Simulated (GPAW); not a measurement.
**Energy-loss spectra of BaF2 (Frankdicksonite) at finite momentum**

What would EELS show for BaF2 (Frankdicksonite) at finite q?

Calculated with GPAW 26.7.0; DFT, LDA, plane-wave PAW (GPAW data sets), scalar-relativistic, RPA, finite momentum transfer.

### Step 1. Set-up

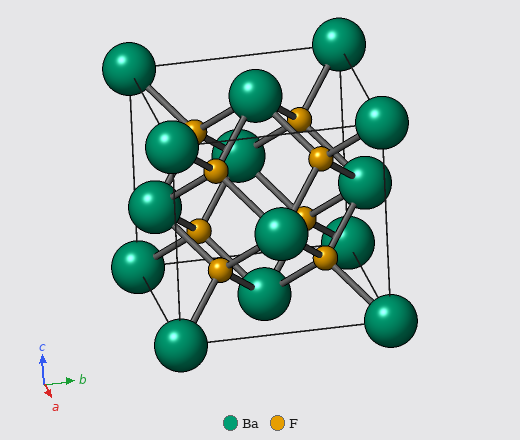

Start, viewed from a free direction; barium teal, fluorine orange. This picture shows the conventional cell, with its axes. Some periodic images of atoms are drawn too.

### Step 2. Ground state

First the ground state: is it a metal or has it a gap?

This step: DFT, LDA, plane-wave PAW (GPAW data sets), scalar-relativistic, ground state (GPAW 26.7.0).

Input file gs.py:

```python
from ase import Atoms
from ase.dft.bandgap import bandgap
from gpaw import GPAW, PW, FermiDirac

atoms = Atoms(['Ba', 'F', 'F'],
              cell=[[0.000000000000, 3.100050000000, 3.100050000000],
                    [3.100050000000, 0.000000000000, 3.100050000000],
                    [3.100050000000, 3.100050000000, 0.000000000000]],
              scaled_positions=[[0.000000000000, 0.000000000000, 0.000000000000],
                                [0.750000000000, 0.750000000000, 0.750000000000],
                                [0.250000000000, 0.250000000000, 0.250000000000]],
              pbc=[True, True, True])
atoms.calc = GPAW(mode=PW(500), xc='LDA', kpts={'size': (6, 6, 6), 'gamma': True},
                  occupations=FermiDirac(0.05), maxiter=150, txt='gs.txt')
print('energy (eV)', atoms.get_potential_energy())
print('Fermi level (eV)', atoms.calc.get_fermi_level())
print('valence electrons', atoms.calc.get_number_of_electrons())
print('gap (eV)', bandgap(atoms.calc, output=None)[0])
print('direct gap (eV)', bandgap(atoms.calc, direct=True, output=None)[0])
atoms.calc.write('gs.gpw')
```

Command:

```
OMP_NUM_THREADS=1 python gs.py
```

Numbers of over 12 decimals in the logs are rounded to 6 here.

What it wrote:

```text
__  _  _
 | _ |_)|_||  |
 |__||  | ||/\| - 26.7.0

Versions:
  Python: 3.12.14
  ASE:    3.29.0
  Numpy:  2.5.5
  Scipy:  1.18.1
  Libxc:  7.0.0

Input parameters:
  mode=PW(ecut=500.0),
  kpts=MonkhorstPack(size=(6, 6, 6), gamma=True),
  maxiter=150,
  occupations=Occupations(name='fermi-dirac', width=0.05, fixmagmom=False),
  xc=XC(name='LDA')

Diagonalizing LCAO Hamiltonian
Converting LCAO to pw mode

[...]
|         11 |         1.332 |     2.000 |
|         12 |         7.823 |     0.000 |

Gap: 6.420 eV
Transition (v -> c):
  (s=0, k=3, n=11, [0.33, 0.17, 0.17]) -> (s=0, k=0, n=12, [0.00, 0.00, 0.00])
Direct/indirect transitions are different
Direct gap: 6.491 eV
Transition at: (s=0, k=0, n=11, [0.00, 0.00, 0.00])

--- standard output ---
energy (eV) -18.309228
Fermi level (eV) 3.682884
valence electrons 24.0
gap (eV) 6.420405
direct gap (eV) 6.490908
[key lines of the parts left out:]
Converged in 9 steps
Free energy:     -18.309228
dipole moment: (-37.407402, -37.407402, -37.407402)  # |e|*Ang
```

Run time: 7.8 s. Hardware: 1 thread of Arm Neoverse V1, shared host; peak memory 0.14 GiB.

Numbers from this step:

```
energy                 : -18.31 eV
Fermi energy           : 3.683 eV
gap on the k-mesh      : 6.420 eV
direct gap on the mesh : 6.491 eV
electrons              : 24
```

There is a gap, 6.42 eV on this mesh (points off the mesh can give less).

### Step 3. Bands for the response

The response needs many more empty bands than the density does.

This step: DFT, LDA, plane-wave PAW (GPAW data sets), scalar-relativistic, bands at fixed density (GPAW 26.7.0).

Input file nscf.py:

```python
from ase.dft.bandgap import bandgap
from gpaw import GPAW, FermiDirac

calc = GPAW('gs.gpw').fixed_density(kpts={'size': (8, 8, 8), 'gamma': True}, nbands=62, convergence={'bands': 56},
                                    occupations=FermiDirac(0.001), txt='nscf.txt')
print('gap (eV)', bandgap(calc, output=None)[0])
print('direct gap (eV)', bandgap(calc, direct=True, output=None)[0])
print('top band over the Fermi level (eV)', min(calc.get_eigenvalues(kpt=k)[55] for k in range(len(calc.get_ibz_k_points()))) - calc.get_fermi_level())
calc.write('full.gpw', mode='all')
```

Command:

```
OMP_NUM_THREADS=1 python nscf.py
```

What it wrote:

```text
Diagonalizing LCAO Hamiltonian
Converting LCAO to pw mode
convergence criteria:
- Maximum integral of absolute [eigenst]ate change: 4e-08 eV^2 / valence electron
maximum number of iterations: 150

SCF iterations
|iter     |      energy | eigst |  dens |
|iter:   1||             | +3.80 |       |
|iter:   2||             | +2.61 |       |
|iter:   3||             | +1.49 |       |
[...]
|iter:  18||             | -7.09 |       |
|iter:  19||             | -7.36 |       |
|iter:  20||             | -7.66c|       |
SCF steps: 20
  __  _  _
 | _ |_)|_||  |
 |__||  | ||/\| - 26.7.0

Versions:
  Python: 3.12.14
  ASE:    3.29.0
  Numpy:  2.5.5
  Scipy:  1.18.1
  Libxc:  7.0.0

Input parameters:
  mode=PW(ecut=500.0),
  convergence={'bands': 56},
  gpts=array([24, 24, 24]),
  kpts=MonkhorstPack(size=(8, 8, 8), gamma=True),
  maxiter=150,
  nbands=62,
  occupations=Occupations(name='fermi-dirac', width=0.001, fixmagmom=False),
  parallel={},
  xc=XC(name='LDA')

--- standard output ---
gap (eV) 6.404420
direct gap (eV) 6.490908
top band over the Fermi level (eV) 39.262344
```

Wall time 95 s (1 thread); peak memory 0.2 GiB.

Numbers from this step:

* gap on the k-mesh: 6.404 eV

### Step 4. Loss at finite momentum

The inverse dielectric function at finite momentum is what electrons and inelastic X-rays measure.

This step: DFT, LDA, plane-wave PAW (GPAW data sets), scalar-relativistic, RPA, finite momentum transfer (GPAW 26.7.0).

Input file eels.py:

```python
import numpy as np
from gpaw.response.df import DielectricFunction

df = DielectricFunction('full.gpw', frequencies={'type': 'nonlinear', 'domega0': 0.03, 'omega2': 8},
                        ecut=50,
                        eta=0.15,
                        nbands=56,
                        txt='df.txt')
for i, q_c in enumerate([[0.1250000000, 0.0000000000, 0.0000000000], [0.2500000000, 0.0000000000, 0.0000000000], [0.3750000000, 0.0000000000, 0.0000000000]]):
    df.get_eels_spectrum(xc='RPA', q_c=np.array(q_c), filename=f'eels_{i}.csv')
```

Command:

```
OMP_NUM_THREADS=1 python eels.py
```

What it wrote:

```text
Using integrator: PointIntegrator
NonLinearFrequencyDescriptor(from 0.000 to 72.254 eV, 509 points)
Nonperiodic BCs:  [False False False]
Using integrator: PointIntegrator
NonLinearFrequencyDescriptor(from 0.000 to 72.254 eV, 509 points)
Nonperiodic BCs:  [False False False]

Calculating chi0 body with:
    Ground state adapter containing:
    Number of spins: 1
    Number of kpoints: 512
    Number of irreducible kpoints: 29
    Number of completely occupied states: 12
    Number of partially occupied states: 12

    Linear response parametrization:
    q_c: [0.125, 0.0, 0.0]
    Number of frequency points: 509
    Planewave cutoff: 50.0
    Number of bands: 56
    Number of planewaves: 58
    Broadening (eta): 0.15

Integrating chi0 body.

Symmetries of q_c:
    Direct symmetries (Uq -> q): 6
    Indirect symmetries (TUq -> q): 0
In total 6 allowed symmetries.

120 groups of equivalent kpoints. 76.5625% reduction.

Integral kind: spectral function
```

Run time: 57 s. Hardware: 1 thread; peak memory 0.31 GiB.

This step gave:

```
centre of weight of the strongest loss peak in the window : 26.27 eV
```

The loss function −Im 1/ε(q,E) has structure finer than the step of the table below, so its rows give means over 2 eV, whole bins alone (the curve runs from 0 to 36 eV). Peaks (eV: height): q = 0.22 Å⁻¹ 12.8: 0.870, 19.0: 0.511, 26.8: 1.56; q = 0.44 Å⁻¹ 13.0: 0.773, 19.0: 0.524, 26.8: 1.41; q = 0.66 Å⁻¹ 13.1: 0.607, 19.0: 0.517, 24.5: 1.06, 26.8: 1.20, 30.7: 0.849.

The momentum lies along (-0.58, 0.58, 0.58). The loss function −Im 1/ε(q,E) by energy loss; means over each step:

| energy loss (eV) | q = 0.22 Å⁻¹ | q = 0.44 Å⁻¹ | q = 0.66 Å⁻¹ |
| --- | --- | --- | --- |
| 2 | 0.00107 | 0.00100 | 9.0e-4 |
| 4 | 0.00261 | 0.00243 | 0.00219 |
| 6 | 0.0111 | 0.00884 | 0.00691 |
| 8 | 0.0697 | 0.0706 | 0.0707 |
| 10 | 0.237 | 0.219 | 0.190 |
| 12 | 0.520 | 0.451 | 0.360 |
| 14 | 0.403 | 0.374 | 0.326 |
| 16 | 0.274 | 0.270 | 0.261 |
| 18 | 0.293 | 0.291 | 0.287 |
| 20 | 0.332 | 0.325 | 0.310 |
| 22 | 0.367 | 0.370 | 0.363 |
| 24 | 0.984 | 0.904 | 0.793 |
| 26 | 1.33 | 1.17 | 0.987 |
| 28 | 1.04 | 1.03 | 0.949 |
| 30 | 0.826 | 0.827 | 0.796 |
| 32 | 0.786 | 0.770 | 0.733 |
| 34 | 0.682 | 0.695 | 0.697 |

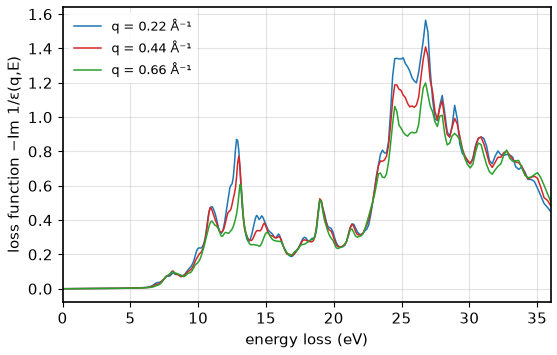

Loss function −Im 1/ε(q,E), plotted against energy loss.

### Step 5. Outcome

```json
{
 "centre of weight of the strongest loss peak in the window (loss at finite momentum, q = 0.22 per Å)": "26.3 eV"
}
```

What this shows: At q = 0.22 Å⁻¹ the loss function has distinct maxima near 12.9 eV, 26.8 eV, 28.9 eV and 30.9 eV. Heights and fine structure depend on the k-mesh and the broadening typed. Spin-orbit coupling is left out although heavy atoms are present. The window ends at 36 eV, and stronger loss can lie above it. Excitons are missing, and the LDA gap sets the onset of loss too low as a rule.

[Machine, clock and banner lines and Python warnings are left out of the logs.]

[Logs are printed without paths, hosts, clocks, repeated set-up lines and the standing remarks that a program may print on its own settings, such as how far it seeks lower states.]

[Hosts, paths, dates, database ids (printed as entryN), source tags and the programs' standing remarks are cut or masked in the printed files.]
